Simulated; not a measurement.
# BP (F-43m): P_B, q = −2, part 2 of 2

One charge state (−2) of a antisite in BP (F-43m), run in a cell of 54 host atoms with 1 B taken out and 1 P put in.

Plane-wave PAW DFT, r2SCAN; relaxation and single points of a defect supercell at fixed charge in a uniform background.

So far: The structure; Geometry, r2SCAN.

## Step 2: Geometry, r2SCAN (continued)

Level of this step: plane-wave PAW DFT, r2SCAN; relaxation of all atoms of a defect supercell at fixed charge in a uniform background.

Relaxation path:

```csv
step,energy less that of the first step (eV),largest force component (eV/Å)
1,0.0000,3.6709
2,-2.7163,1.2530
3,-3.2582,0.2364
4,-3.2629,0.1584
5,-3.2627,0.1320
6,-3.2629,0.1584
7,-3.2627,0.1316
8,-3.2676,0.0198
```

Relaxation steps 5, 7 were tried and not accepted.

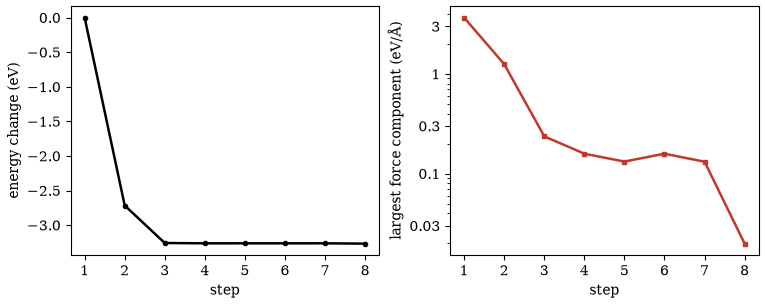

Energy and largest force along the relaxation.

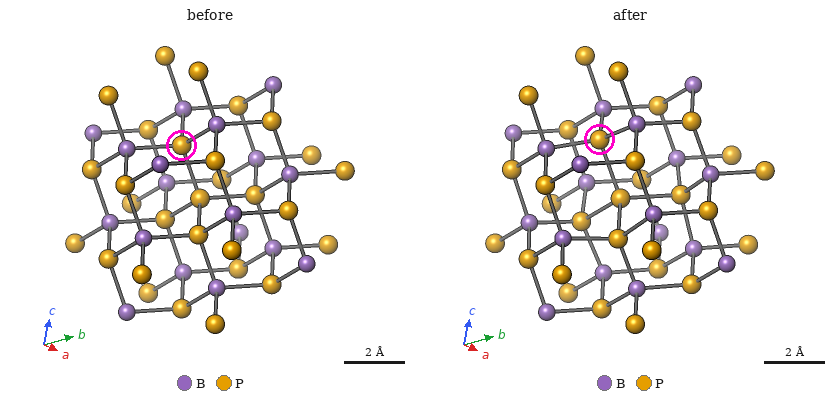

Before and after: the atoms that start within 5 Å of the centre. P24, which moves most, is ringed if it is among them.

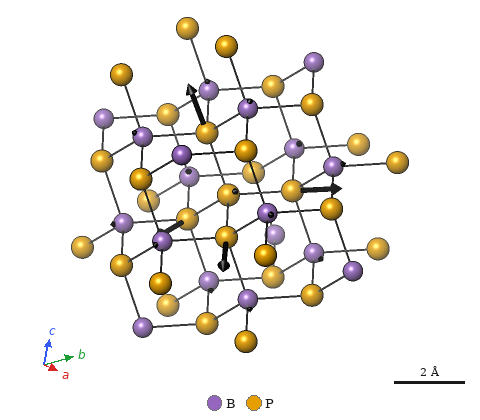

Displacements in the relaxation from the typed sites near the centre, exaggerated, the mean shift taken out; the longest in the cell stands for 0.21 Å.

The atoms that moved most (Å, from the sites as typed, ahead of the random displacement, the mean shift of all atoms taken out):

```csv
atom,dx,dy,dz,length
P24,0.118,0.118,-0.131,0.212
P28,0.117,-0.130,0.117,0.210
P40,-0.129,0.116,0.116,0.209
P22,-0.120,-0.120,-0.119,0.207
P47,0.014,0.015,0.015,0.025
B43,0.017,0.017,0.001,0.024
B45,-0.015,-0.015,0.011,0.024
B11,0.000,0.017,0.017,0.024
```

The largest force component ends at 0.0198 eV/Å, within the tolerance of 0.02 eV/Å. The energy fell by 3.27 eV, counted from the randomly displaced start.

Neighbours of P47 at the end:

```csv
atom,distance (Å)
P40,2.164
P28,2.166
P24,2.169
P22,2.197
B11,3.210
B53,3.211
B43,3.212
B9,3.230
B51,3.230
B5,3.231
B37,3.231
B35,3.232
B25,3.232
B45,3.249
B41,3.249
B29,3.250
```

## Step 3: Levels and charges at this geometry

This run also reports how far each state near the gap is spread, and the spin density at the nuclei.

qm2_M2.point/input.yaml reads:

```yaml
crystal:
  checkpoint: "../qm2_M2.relax.run"
  host: checkpoint
total_charge: -2
basis:
  ecutwfc: 500
  xc_grid: 2
hamiltonian:
  xc: r2scan
kpoints:
  mp_grid: { grid: [2, 2, 2], shift: [0.5, 0.5, 0.5] }
magnetization:
  spin_polarized: true
  initial_magnetization: 2
  spin_locking: { lock_magnetization: hard }
scf:
  occupations: { method: fixed }
  max_iter: 60
output:
  forces: true
  eigenvalues: true
  charged_corrections:
    epsilon: 9.31
    static_epsilon: 9.42
    defect_position: [0.666667, 0.333333, 0.666667]
  eigenstates: { localisation: true }
  populations: true
  efg: {}
checkpoint:
  read: "../qm2_M2.relax.run"
  write: "../qm2_M2.point.run"
  compress: false
  write_wavefunctions: false
  write_every: 100000
```

Started as:

```console
> dft run input.yaml --threads 4 --pin off --max-ram 7536MiB --backend cpu --events-out ev --progress --plain --runs-dir out
```

Numbers of over 12 decimals in the logs are rounded to 6 here.

The log of the run:

```text
[...]
crystal.checkpoint: the structure is that of <dir>, a `relax` run, at its step 8: its result, under r2scan at a charge of -2 e; 54 atoms read, 0 with a starting moment; crystal.structure_sha256 for this input is
[...]
Crystal: 54 atoms, lattice volume = 630.197 Å³
Basis set: ecut = 500 eV, 16049 PW (Γ), exchange–correlation on 144×144×144 points (8 copies of the dense FFT grid, shifted against one another)
Bands: 165, of which v1, the nominal top of the filled ones, is band 110 counted from 1 (109 counted from 0)
Symmetry: 1 space group operations
[...]
k-points: 4 of 8 (time reversal used)
[...]
Stability of the state it starts from, as read at its close in the collinear treatment: not read, because the mixer in use, unlike msr1, does not test its closes by its own steps (another_mixer); its run was given moments
Starting moments: Σ|m| = 2 μB on 54 of 54 sites; this step starts from the density that it was given
[...]
SCF iter   1: F=—  HF=-25326.397236 eV  |F-HF|=—  |Δ(HF+E_count)|=         —  Δρ=5.45e-7 (↑5.45e-7 ↓5.40e-7)  dr2=6.58e-9  dr2_τ=3.65e-11  dr2_m=8.80e-12  M=2.000 μB ∫|m|=2.017 μB  β_m=1.20  ethr=9.49e-12  ⟨swp⟩=3.0  Hψ=3106  notcnv=0
[...]
SCF iter   2: F=-25326.397236 eV  HF=-25326.397236 eV  |F-HF|=1.46e-9  |Δ(HF+E_count)|=   1.06e-9  Δρ=4.19e-7 (↑4.19e-7 ↓4.15e-7)  dr2=3.88e-9  dr2_τ=2.04e-11  dr2_m=1.73e-12  M=2.000 μB ∫|m|=2.017 μB  ethr=2.99e-12  ⟨swp⟩=2.0  Hψ=2232  notcnv=0
SCF 1 converged in 2 iterations: F = -25326.397236 eV  dr2 = 3.88e-9
[...]
this state was not tested for a lower state beside it, because the mixer in use, unlike msr1, does not test its closes by its own steps (another_mixer; see scf.mixing.algorithm and scf.lower_state_search)
SCF converged after 2 iterations
Magnetization: 2.0000 μB (111.0000 up, 109.0000 down)
Absolute magnetization: 2.0183 μB (∫|ρ↑−ρ↓|, with the PAW one-centre terms)
[...]
Per-site moments (μB) at R_I (Å): [(0.0057007, 0.809268), (0.00810614, 0.804058), (0.00470334, 0.809154), [... 51 left out ...]
Free energy (F): -25326.397236 eV
[...]
Internal energy: -25326.397236 eV  (E = F + TS)
E sigma→0 (E₀):  -25326.397236 eV
Fermi energy:    11.365123 (↑ 11.657497, ↓ 10.871087) eV
[...]
--- Forces (eV/Å), atoms counted from 1 ---
  atom   1  B     -0.00177955    -0.00290585    -0.00095696
  atom   2  P     -0.00189814     0.00037886    -0.00300316
  [... 19 atoms left out ...]
  atom  22  P     -0.00126159    -0.00574660    -0.01352844
  [... 1 atom left out ...]
  atom  24  P     -0.00188773    -0.00124416     0.00137341
  atom  25  B     -0.00016619    -0.00570897    -0.00207406
  [... 2 atoms left out ...]
  atom  28  P      0.00677615    -0.00768361     0.00825814
  atom  29  B      0.00152246    -0.00213133    -0.00071407
  [... 7 atoms left out ...]
  atom  37  B     -0.00148146     0.00369785    -0.00388806
  [... 2 atoms left out ...]
  atom  40  P     -0.01202786     0.01859627     0.01980904
  atom  41  B     -0.00180717     0.00386462    -0.00091516
  [... 3 atoms left out ...]
  atom  45  B     -0.00411768    -0.00356665     0.00093907
  [... 1 atom left out ...]
  atom  47  P      0.01675229     0.00520398    -0.00691044
  [... 7 atoms left out ...]
  max |Σ_I F_I| component: 1.62e-3 eV/Å
--- PAW observables at the nuclei: V_zz in 10²¹ V/m², potentials from the cell's mean, atoms counted from 1 ---
  [... 42 lines on atoms farther from the defect left out ...]
  atom  22  P  V_zz =    +5.164370   η = 0.0035   by run symmetry: allowed
            electrostatic potential = -1495.261862 V   contact ρ = 15992.232918 e/Å³   contact ρ_s (e/Å³): all electrons +1.444558, valence +1.317974
  [... 2 lines on atoms farther from the defect left out ...]
  atom  24  P  V_zz =    +5.199648   η = 0.0721   by run symmetry: allowed
[...]
atom  25  B  V_zz =    -0.128378   η = 0.9281   by run symmetry: allowed
[...]
atom  28  P  V_zz =    +5.216576   η = 0.0733   by run symmetry: allowed
[...]
atom  29  B  V_zz =    +0.101150   η = 0.2642   by run symmetry: allowed
[...]
atom  37  B  V_zz =    -0.128183   η = 0.9215   by run symmetry: allowed
[...]
atom  40  P  V_zz =    +5.230128   η = 0.0751   by run symmetry: allowed
[...]
atom  41  B  V_zz =    +0.100428   η = 0.2879   by run symmetry: allowed
[...]
atom  45  B  V_zz =    +0.099414   η = 0.2970   by run symmetry: allowed
[...]
atom  47  P  V_zz =    -0.074456   η = 0.4809   by run symmetry: allowed
[...]
--- Charged-cell corrections in eV (Makov–Payne, q = -2.000 e, ε = 9.310 of the electrons, 9.420 with the ions) ---
[...]
E_corr1          = +1.042108  (monopole, q²α_M/2εL)
  F Makov-Payne    = n/a  (the rows are of the electrons' constant alone; dft place-levels tells what screens the charge)
[...]
--- Band table (eV; the first three rows and the last of 8) ---
[...]
[... further k-points left out ...]
--- Löwdin populations: 54 sites ---
  site symbol       q [e]    m [muB]
     0      B      3.7277     0.0154
     1      P      4.2595     0.0214
  [... 19 atoms left out ...]
    21      P      4.3669     0.1582
  [... 1 atom left out ...]
    23      P      4.3381     0.0798
    24      B      3.7445     0.0241
  [... 2 atoms left out ...]
    27      P      4.3369     0.0775
    28      B      3.7456     0.0289
  [... 7 atoms left out ...]
    36      B      3.7446     0.0242
  [... 2 atoms left out ...]
    39      P      4.3359     0.0755
    40      B      3.7458     0.0290
  [... 3 atoms left out ...]
    44      B      3.7461     0.0293
  [... 1 atom left out ...]
    46      P      4.8731     0.3023
  [... 7 atoms left out ...]
  spilling = 0.011443 (of n_electrons = 220.000000)
```

The job ended after 63 s (4 threads of Arm Neoverse V1, shared host; peak memory 3 GiB; 4.1 min of CPU time).

States next to the filling edge at the first k-point, on the run's own zero (eigenstates.tsv). The participation number counts the atoms that a state is spread over, of 54; bands count from 0.

```csv
spin,band,energy (eV),occupation,participation,largest share on,share
down,103,8.139,1.00,53.3,B49,0.02
down,104,8.139,1.00,53.3,B17,0.02
down,105,8.328,1.00,52.9,B21,0.02
down,106,9.081,1.00,53.0,B39,0.02
down,107,9.082,1.00,53.0,B23,0.02
down,108,10.755,1.00,31.6,P47,0.08
down,109,11.073,0.00,45.2,P47,0.07
down,110,11.076,0.00,45.6,P47,0.06
down,111,11.293,0.00,36.4,P47,0.09
down,112,11.407,0.00,45.3,P24,0.04
down,113,11.408,0.00,45.3,P40,0.04
up,105,8.287,1.00,52.5,B21,0.03
up,106,9.046,1.00,52.9,B39,0.02
up,107,9.046,1.00,52.9,B31,0.02
up,108,10.589,1.00,28.5,P47,0.09
up,109,10.914,1.00,34.9,P47,0.10
up,110,10.921,1.00,35.6,P47,0.09
up,111,11.121,0.00,26.7,P47,0.12
up,112,11.318,0.00,45.3,P24,0.04
up,113,11.320,0.00,45.2,P40,0.04
up,114,11.551,0.00,48.2,P14,0.04
up,115,11.641,0.00,47.0,P36,0.03
```

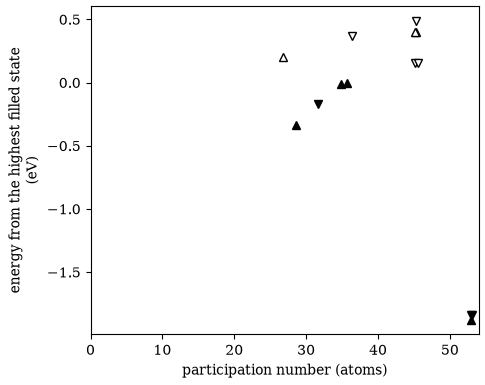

States next to the filling edge at the first k-point: energy against spread. Filled marks are occupied, open marks empty; triangles up and down are the spins.

Under r2SCAN at the first k-point of a 2×2×2 shifted mesh, the highest filled state is spin up, spread over 36 of 54 atoms, and the lowest empty one, 0.15 eV above it, is spin down, spread over 45 of 54 atoms.

Valence electrons by atom (Löwdin), nearest atoms first, with the excess over far atoms of the same element, which can also hold differences between inequivalent host sites (the log counts sites from 0):

```csv
atom,distance from the centre (Å),electrons,excess
P47,0.03,4.873,0.608
P22,2.17,4.367,0.102
P40,2.17,4.336,0.071
P28,2.18,4.337,0.072
P24,2.18,4.338,0.073
B29,3.23,3.746,0.020
B41,3.23,3.746,0.020
B45,3.23,3.746,0.021
```

The largest moments in the atoms' spheres: P47 0.13, P22 0.06, P24 0.03, P28 0.03, P40 0.03, P20 0.01 μB.

Contact couplings A = (2/3) μ0 ge μB gN μN ρs / (2S h), for each element's most abundant magnetic isotope:

```csv
atom,isotope,distance from the centre (Å),contact spin density (e/Å³),A (MHz)
P47,31P,0.03,3.11,417.3
P22,31P,2.17,1.44,193.8
P24,31P,2.18,0.897,120.4
P28,31P,2.18,0.878,117.8
P40,31P,2.17,0.861,115.5
P20,31P,4.94,0.380,51.0
P34,31P,4.94,0.378,50.7
P4,31P,4.94,0.376,50.4
P32,31P,4.94,0.355,47.6
P2,31P,4.94,0.354,47.5
```

From the caveats of place-levels on the r2SCAN run of this state at a 2×2×2 shifted mesh, each cut to its opening words:

- charge −2 (2 μB): it parts from the run at its places by a charge that spreads by about 1.9 Å along one vector (1.4 Å or more is wide), by its potential at epsilon 9.31, taken [...]
- charge −2 (2 μB): filled levels lie above empty ones at the fixed electron count
- charge −2 (2 μB): flagged: stability check not made

## Step 4: Results

```json
{
 "charge": "−2",
 "total moment": "2.00 μB, locked in the input",
 "energy over the lowest state of this charge, uncorrected": "0.13 eV",
 "energy gained in the first finished relaxation of this state as set up": "3.27 eV, from the randomly displaced start",
 "largest displacement from the ideal sites": "0.21 Å",
 "neighbours of P47": "P 2.16, P 2.17, P 2.17, P 2.20, B 3.21, B 3.21, B 3.21, B 3.23, B 3.23, B 3.23, B 3.23, B 3.23, B 3.23, B 3.25 Å",
 "move of P47 off its site": "0.03 Å",
 "highest filled state at the first k-point": "spin up, spread over 36 of 54 atoms",
 "lowest empty state at the first k-point": "0.15 eV above it, spin down, spread over 45 of 54 atoms"
}
```

In words: At charge −2 the cell relaxes by 3.27 eV from its start (a figure that depends in part on that start) in its first finished relaxation; after the last one (r2SCAN) atoms stand up to 0.21 Å from the ideal sites; at the first k-point the highest filled state is spread over 36 of 54 atoms and the lowest empty one lies 0.15 eV above it. place-levels (r2SCAN) holds charge −2 at 0 μB (lowest) and 2 μB (0.10 eV over the lowest), and puts (−1/−2) at 1.46 eV (with band filling) (no change of the lowest state) above the valence top, with a gap of 1.41 eV. Another run of this charge, with another spin or start, lies 0.13 eV lower under r2SCAN at a 2×2×2 shifted mesh, a margin that sampling or further relaxation can turn. The energy fell by 3.268 eV from the randomly displaced start; against the sites as typed, P24 ends farthest off, by 0.21 Å, once the mean shift is taken out. Under r2SCAN the spin or a carrier reads as spread out; as far as it is, those hyperfine couplings shrink as the cell grows and aren't those of a centre alone. What this leaves open: r2SCAN makes the gap too small and tends to spread out bound carriers.

[Logs are printed without paths, hosts, clocks, repeated set-up lines and the standing remarks that a program may print on its own settings, such as how far it seeks lower states.]

[Hosts, paths, dates, database ids (printed as entryN), source tags and the programs' standing remarks are cut or masked in the printed files.]

[A defect's name tells the site on which it was built; relaxed atoms can leave that site.]

[For some hosts the program warned that the k-mesh of the response run may be too coarse for force constants and the static dielectric constant; such warnings are not shown here.]
